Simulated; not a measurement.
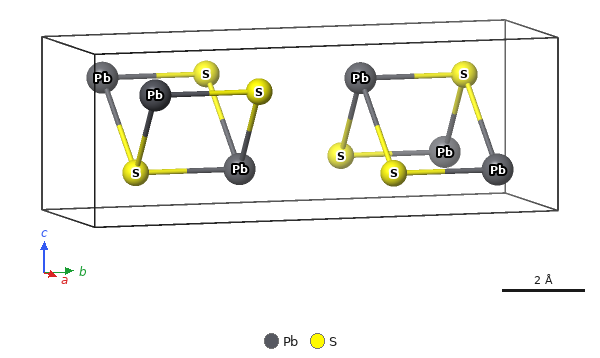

*The structure (ball-and-stick view of the cell 2 times as large as that of the calculation, set on its symmetry axes, seen slightly off an axis).*

**PbS: field-gradient calculation**

- system: PbS (Cmcm, 4 atoms in the cell)
- method: DFT, PBE, plane-wave PAW, default files, scalar-relativistic, no spin polarisation

The structure derives from a Materials Project entry. Figures and captions count atoms from 1; the log counts them from 0 in places.

The input
```yaml
crystal:
  lattice:
    - [2.079952695, -5.991296865, 0.0]
    - [2.079952695, 5.991296865, 0.0]
    - [0.0, 0.0, 4.27932094]
  atoms:
    - { symbol: Pb, position: [0.86943665, 0.13056335, 0.75] }
    - { symbol: Pb, position: [0.13056335, 0.86943665, 0.25] }
    - { symbol: S, position: [0.64520291, 0.35479709, 0.75] }
    - { symbol: S, position: [0.35479709, 0.64520291, 0.25] }
kpoints:
  mp_grid: { grid: [8, 8, 8] }
scf:
  occupations: { method: fermi_dirac, width: 0.01 }
hamiltonian:
  xc: pbe
  pseudopotentials: { kind: paw }
output:
  forces: true
  stress: true
  populations: true
  efg: { quadrupole_moments_barn: { S: -0.0694 }, contact_densities: true }
  write_density: true
  write_potential: true
  elf: true
  volumetric_format: npy
```

Machine: 1 thread of Arm Neoverse V2, 24 GiB of memory available, shared host.

Launch command:
```bash
dft run input.yaml --threads 1 --pin off --max-ram 3072MiB --backend cpu --events-out ev --progress --plain --runs-dir out
```

Output
```
Pb: output.efg is read without spin–orbit coupling, which moves field gradients at and beside such atoms by some per cent and up to a factor of two; PAW files take it under magnetization.noncollinear and magnetization.spin_orbit
Engine: dft, aarch64-unknown-linux-gnu
Pseudopotentials: kind: paw
Pseudopotential: Pb, paw, valence charge 14, recommended cutoff 420 eV (normal), Pb.paw
Pseudopotential: S, paw, valence charge 6, recommended cutoff 420 eV (normal), S.paw
Functional definition: PBE
  parameter kappa = 0.804
  parameter beta = 0.06672455060314922
  exchange = pbe_x(kappa = kappa, mu = beta*pi^2/3)
  correlation = pbe_c(beta = beta)
Crystal: 4 atoms, lattice volume = 106.654 Å³
Basis set: ecut = 420 eV, 2077 PW (Γ), exchange–correlation on 90×90×60 points (8 copies of the dense FFT grid, shifted against one another)
Bands: 24, of which v1, the nominal top of the filled ones, is band 20 counted from 1 (19 counted from 0)
Symmetry: 8 space group operations
Space group: Cmcm (ITA 63), of the structure as read, at distance tolerance 4.7e-5 Å
k-points: 105 of 512
Non-local potential: Pb, projectors of the file, l = 0: 2, l = 1: 2, l = 2: 2, l = 3: 2
Non-local potential: S, projectors of the file, l = 0: 2, l = 1: 2, l = 2: 2
PAW form: soft (Blöchl's): semilocal exchange-correlation on the pseudo side does not see the compensation charge
PAW one-centre angular grid: Pb, 590 points (default); XC on 64 Gauss nodes
PAW one-centre angular grid: S, 110 points (default); XC on 64 Gauss nodes
Initial density: superposition of atomic densities (neutral atoms: chi_scale 0, normalization atom), corrected by the library's trained network
Initial wavefunctions: pseudopotential atomic-orbital guess
Functional: x = pbe(κ = 0.804, μ = 0.2195149727645171), c = pbe(β = 0.06672455060314922)
SCF iter   1: F=—  HF=-25618.981437 eV  |F-HF|=—  |Δ(HF+E_count)|=         —  Δρ=9.52e-4  dr2=9.27e-4  ethr=1.77e-3  ⟨swp⟩=7.4  Hψ=12909  notcnv=0
preconditioner: auto → Resta (q_TF=auto, 2.317 Å⁻¹)  ε∞=3.6  [insulator: Δε(μ)=1.130 eV  Ē_g=13.974 eV  σ=0.010 eV  W_gap=1.00  n_scr=26 (ndim 8)  ℏωp=22.7 eV  f_vac=0.000  D(μ)=0.00/eV (n_scr^D=0)  ε∞_Penn≈3.6]
SCF iter   2: F=—  HF=-25618.979492 eV  |F-HF|=—  |Δ(HF+E_count)|=   1.94e-3  Δρ=5.75e-4  dr2=3.97e-4  ethr=2.32e-6  ⟨swp⟩=2.4  Hψ=5980  notcnv=0
SCF iter   3: F=—  HF=-25618.979674 eV  |F-HF|=—  |Δ(HF+E_count)|=   1.82e-4  Δρ=2.46e-4  dr2=6.35e-5  ethr=9.93e-7  ⟨swp⟩=2.0  Hψ=5040  notcnv=0
SCF iter   4: F=—  HF=-25618.979615 eV  |F-HF|=—  |Δ(HF+E_count)|=   5.98e-5  Δρ=1.12e-4  dr2=1.24e-5  ethr=1.59e-7  ⟨swp⟩=2.2  Hψ=4648  notcnv=0
SCF iter   5: F=—  HF=-25618.979615 eV  |F-HF|=—  |Δ(HF+E_count)|=   2.68e-8  Δρ=2.03e-5  dr2=5.63e-7  ethr=3.11e-8  ⟨swp⟩=2.1  Hψ=4518  notcnv=0
SCF iter   6: F=—  HF=-25618.979615 eV  |F-HF|=—  |Δ(HF+E_count)|=   2.59e-7  Δρ=1.16e-5  dr2=1.62e-7  ethr=2.50e-10  ⟨swp⟩=10.5  Hψ=21003  notcnv=0
SCF iter   7: F=-25618.979615 eV  HF=-25618.979615 eV  |F-HF|=9.68e-9  |Δ(HF+E_count)|=   3.24e-8  Δρ=3.77e-6  dr2=1.29e-8  ethr=2.50e-10  ⟨swp⟩=8.3  Hψ=16364  notcnv=0
SCF 1 converged in 7 iterations: F = -25618.979615 eV  dr2 = 1.29e-8
  greatest PAW one-centre occupation: 0.982 electrons in one spin orbital (limit 2), on the Pb atom at site 1 (counted from 0), in its partial waves of l = 2
```

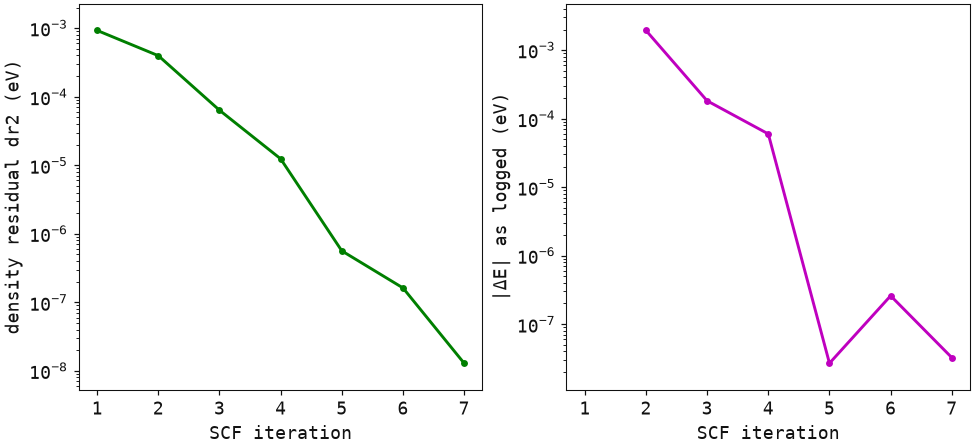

*Convergence of the self-consistent field: density residual dr2 and size of the energy change against the SCF iteration.*

The residual falls at every step.

```
SCF converged after 7 iterations
Free energy (F): -25618.979615 eV
Harris-Foulkes:  -25618.979615 eV  (|F-HF|=9.68e-9)
Internal energy: -25618.979615 eV  (E = F + TS)
E sigma→0 (E₀):  -25618.979615 eV
Fermi energy:    8.114229 eV
--- Per-component energies (eV) ---
  E_band       = -124.159089
  E_kinetic    = 787.371695
  E_local      = -2524.158459  (includes V_loc(G=0)·N_el)
  E_nonlocal   = 757.267117
  E_hartree    = 984.531640
  E_xc         = -636.094552
  E_vxc        = -439.846711  (∫ρ·V_xc dr)
  E_paw        = -22008.651534  (= ΣΔE_a)
  E_vpaw       = -673.860722  (= ΣTr[D̂ρ^β])
  E_aug_tail   = 0.000098  (compensation charges beyond the density's cutoff)
  E_ewald      = -2979.245620
  E_smearing   = -0.000000  (= −TS)
  E_closure    = -0.000000  (closes the sum)
  Σ components = -25618.979615   (vs F -25618.979615, Δ=0.00e0)
--- Forces (eV/Å), atoms counted from 1 ---
  atom   1  Pb     0.00000000    -0.07702304     0.00000000
  atom   2  Pb     0.00000000     0.07702304     0.00000000
  atom   3  S      0.00000000     0.10072172     0.00000000
  atom   4  S      0.00000000    -0.10072172     0.00000000
  max |Σ_I F_I| component: 1.39e-17 eV/Å
--- Stress (GPa, compression-positive) ---
        0.967647       0.000000       0.000000
        0.000000       1.343040       0.000000
        0.000000       0.000000       0.898970
  P = ⅓ Tr σ = 1.0699 GPa (10.699 kbar)
--- PAW observables at the nuclei: V_zz in 10²¹ V/m², potentials from the cell's mean, atoms counted from 1 ---
  atom   1  Pb V_zz =   -23.164930   η = 0.1184   by run symmetry: allowed
            electrostatic potential = -17477.681890 V   contact ρ = 16532641.752526 e/Å³
  atom   2  Pb V_zz =   -23.164930   η = 0.1184   by run symmetry: allowed
            electrostatic potential = -17477.681890 V   contact ρ = 16532641.752526 e/Å³
  atom   3  S  V_zz =    -0.426575   η = 0.8556   by run symmetry: allowed   C_q = +0.7158 MHz
            electrostatic potential = -1636.297750 V   contact ρ = 19769.906306 e/Å³
  atom   4  S  V_zz =    -0.426575   η = 0.8556   by run symmetry: allowed   C_q = +0.7158 MHz
            electrostatic potential = -1636.297750 V   contact ρ = 19769.906306 e/Å³
--- Band table (eV; the first three rows and the last of 105) ---
  k-point 0: bands = ["-8.9068", "-8.8083", "-8.7992", "-8.7984", "-8.7630", "-8.7569", "-8.7484", "-8.7426", "-8.7275", "-8.6844", "-5.4734", "-3.6889", "0.7099", "1.6489", "3.3053", "4.5675", "5.1212", "5.8480", "6.0232", "7.0040", "12.1552", "12.2172", "12.3774", "13.0747"]
  k-point 1: bands = ["-8.8970", "-8.8085", "-8.8025", "-8.7889", "-8.7634", "-8.7598", "-8.7598", "-8.7342", "-8.7245", "-8.6904", "-5.3852", "-3.6905", "0.4618", "1.4249", "3.3944", "4.8280", "5.2361", "5.9448", "6.2351", "6.9053", "11.8223", "11.9428", "12.2379", "12.3554"]
  k-point 2: bands = ["-8.8730", "-8.8105", "-8.7982", "-8.7761", "-8.7749", "-8.7745", "-8.7533", "-8.7265", "-8.7202", "-8.7063", "-5.1297", "-3.7366", "-0.0071", "0.8845", "3.6876", "5.3102", "5.5582", "6.1922", "6.6989", "6.7352", "10.8726", "10.9118", "11.0718", "11.9500"]
  k-point 104: bands = ["-8.8392", "-8.8392", "-8.7782", "-8.7782", "-8.7641", "-8.7641", "-8.7311", "-8.7311", "-8.7273", "-8.7273", "-4.2365", "-4.2365", "-0.5659", "-0.5659", "6.2729", "6.2729", "6.2836", "6.2836", "7.0259", "7.0259", "9.1971", "9.1971", "10.7028", "10.7028"]
--- Löwdin populations: 4 sites ---
  site symbol       q [e]
     0     Pb     13.4777
     1     Pb     13.4777
     2      S      6.4561
     3      S      6.4561
  spilling = 0.003311 (of n_electrons = 40.000000)
```

File populations.tsv
```
# site	symbol	l	j	q
# orbitals = lowdin
# n_electrons = 40.000000
# spilling = 0.003311
0	Pb	0_6S	-	1.900277
0	Pb	1_6P	-	1.582110
0	Pb	2_5D	-	9.995300
1	Pb	0_6S	-	1.900277
1	Pb	1_6P	-	1.582110
1	Pb	2_5D	-	9.995300
2	S	0_3S	-	1.787806
2	S	1_3P	-	4.668297
3	S	0_3S	-	1.787806
3	S	1_3P	-	4.668297
```

File v_z.tsv
```
# z_ang	v_es[eV]	v_tot[eV]
# format = dft-planar-average/11
# xc	pbe
# density_cutoff_ev	1680
# datasets	Pb=:simpson_from_first_knot:soft	S=:simpson_from_first_knot:soft
# lattice	2.079952695	-5.991296865	0.000000000
# lattice	2.079952695	5.991296865	0.000000000
# lattice	0.000000000	0.000000000	4.279320940
# sites	4
# site	82	2.079952695	-4.426809286	3.209490705
# site	82	2.079952695	4.426809286	1.069830235
# site	16	2.079952695	-1.739907479	3.209490705
# site	16	2.079952695	1.739907479	1.069830235
0.000000	8.427630e0	-4.507448e-2
0.142644	7.949232e0	-6.259327e-1
0.285288	6.677731e0	-2.173263e0
0.427932	4.987075e0	-4.255941e0
0.570576	3.379723e0	-6.310606e0
0.713220	2.230525e0	-7.921992e0
0.855864	1.595348e0	-8.950107e0
0.998508	1.335269e0	-9.432292e0
1.141152	1.335269e0	-9.432292e0
1.283796	1.595348e0	-8.950107e0
1.426440	2.230525e0	-7.921992e0
1.569084	3.379723e0	-6.310606e0
1.711728	4.987075e0	-4.255941e0
1.854372	6.677731e0	-2.173263e0
1.997016	7.949232e0	-6.259327e-1
2.139660	8.427630e0	-4.507448e-2
2.282305	7.949232e0	-6.259327e-1
2.424949	6.677731e0	-2.173263e0
2.567593	4.987075e0	-4.255941e0
2.710237	3.379723e0	-6.310606e0
2.852881	2.230525e0	-7.921992e0
2.995525	1.595348e0	-8.950107e0
3.138169	1.335269e0	-9.432292e0
3.280813	1.335269e0	-9.432292e0
3.423457	1.595348e0	-8.950107e0
3.566101	2.230525e0	-7.921992e0
3.708745	3.379723e0	-6.310606e0
3.851389	4.987075e0	-4.255941e0
3.994033	6.677731e0	-2.173263e0
4.136677	7.949232e0	-6.259327e-1
```

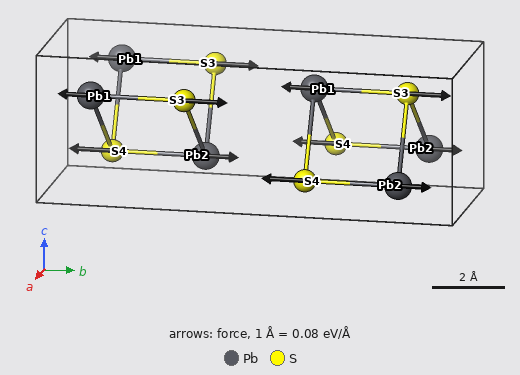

*Forces on the atoms as black arrows (ball-and-stick view of the cell 2 times as large as that of the calculation, set on its symmetry axes, seen slightly off an axis; atoms are numbered from 1 in the order of the input).*

The largest act on S3, S4 (0.10 eV/Å); Pb1, Pb2 (0.08 eV/Å). The geometry is not a stationary point of this energy.

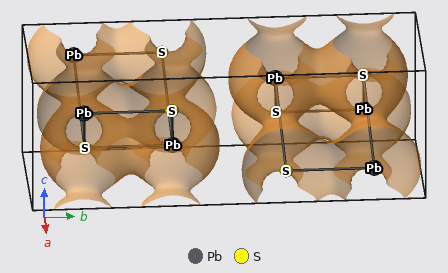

*Isosurface of the valence pseudo-density at 0.15 e/Å³ (orange), seen at an oblique angle. Sticks mark near contacts. The outline is the cell set on symmetry axes.*

At this value the density is joined into sheets; it holds about 90 % of the electrons treated as valence (semicore included). On the grid the lowest density along these lines, outside the cores, is 0.38 e/Å³ (Pb–S, 2.69 Å) and 0.21 e/Å³ (Pb–S, 2.99 Å). Core electrons are frozen (PAW), so the fields are smoothed inside the atomic spheres.

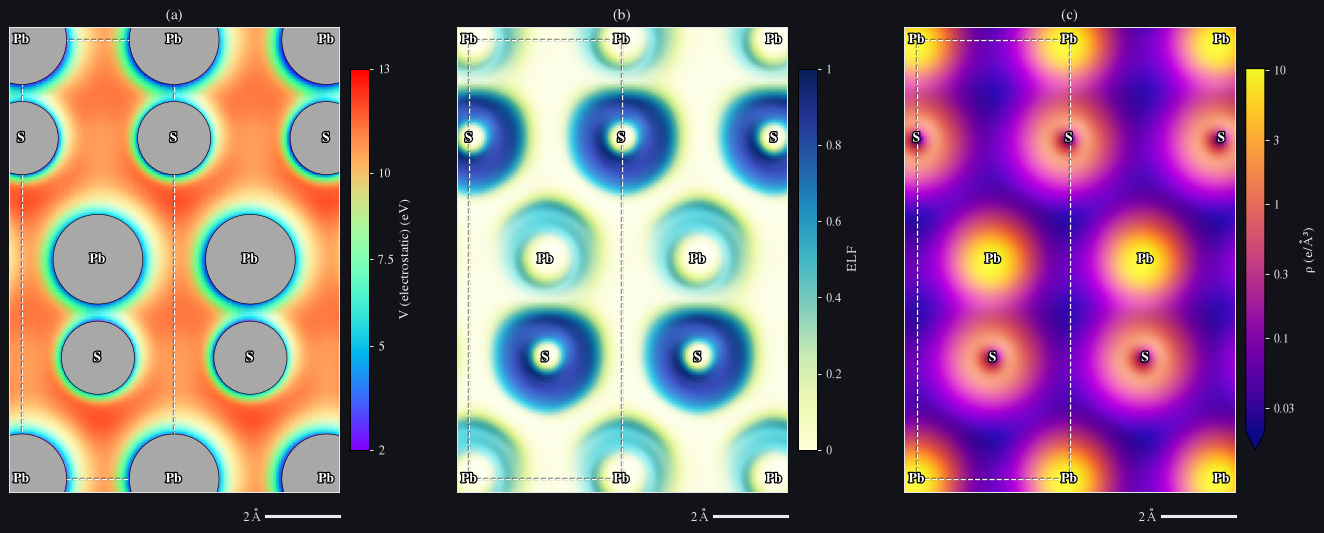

*(a) electrostatic potential energy of an electron; (b) ELF; (c) valence charge density (pseudo) on the (001) plane of the conventional cell. Grey discs, where drawn, cover atomic cores.*

Atoms in the plane: Pb and S. Pb–S (2.69 Å): ρ is about 0.38 e/Å³ halfway; the ELF peaks at about 0.85 in the valence shell of S, 0.8 Å from its nucleus, and drops to about 0.25 between the two atoms. Away from the nuclei the density in this plane falls to 0.02 e/Å³ at its lowest. Outside the cores the potential energy rises away from the atoms and is highest about 1.8 Å from the nearest atoms; outside the discs it spans about 9 eV, and its zero is arbitrary.

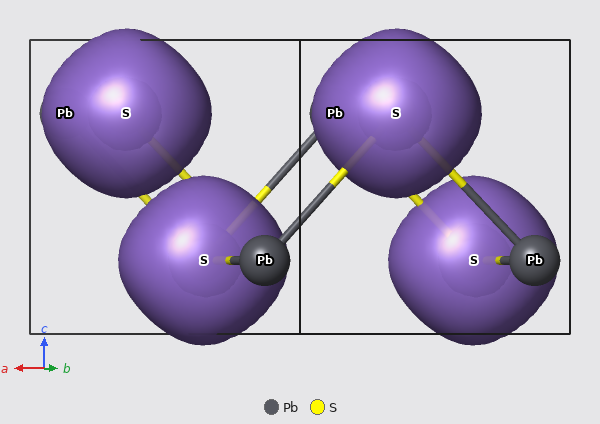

*Isosurface of the electron localisation function at 0.7 (purple), seen along [110]. Only the valence region is drawn (cores and ρ < 0.01 e/Å³ removed). Sticks mark near contacts. The outline is the cell set on symmetry axes.*

Along the contacts the grid gives the following. Pb–S (2.69 Å): the ELF peaks at about 0.85 in the valence shell of S, 0.8 Å from its nucleus, and drops to about 0.25 between the two atoms. Pb–S (2.99 Å): the ELF peaks at about 0.85 in the valence shell of S, 0.8 Å from its nucleus, and drops to about 0.20 between the two atoms.

Key numbers

| quantity | value |
| --- | --- |
| outcome | converged |
| space group (tolerance 0.01 Å) | Cmcm (63) |
| electrons treated | 40 |
| free energy | −25618.9796 eV |
| Fermi energy | 8.114 eV |
| gap on the k-point mesh | 1.12 eV |
| pressure | 1.07 GPa |
| field gradient V_zz (10²¹ V/m²) | Pb −23.16, Pb −23.16, S −0.43, S −0.43 |
| largest force (length of the vector) | 0.101 eV/Å |
| wall time | 25 s |
| peak memory | 0.53 GiB |

The program warns: the field gradients leave out spin–orbit coupling. Spin–orbit coupling is left out, which matters for Pb.
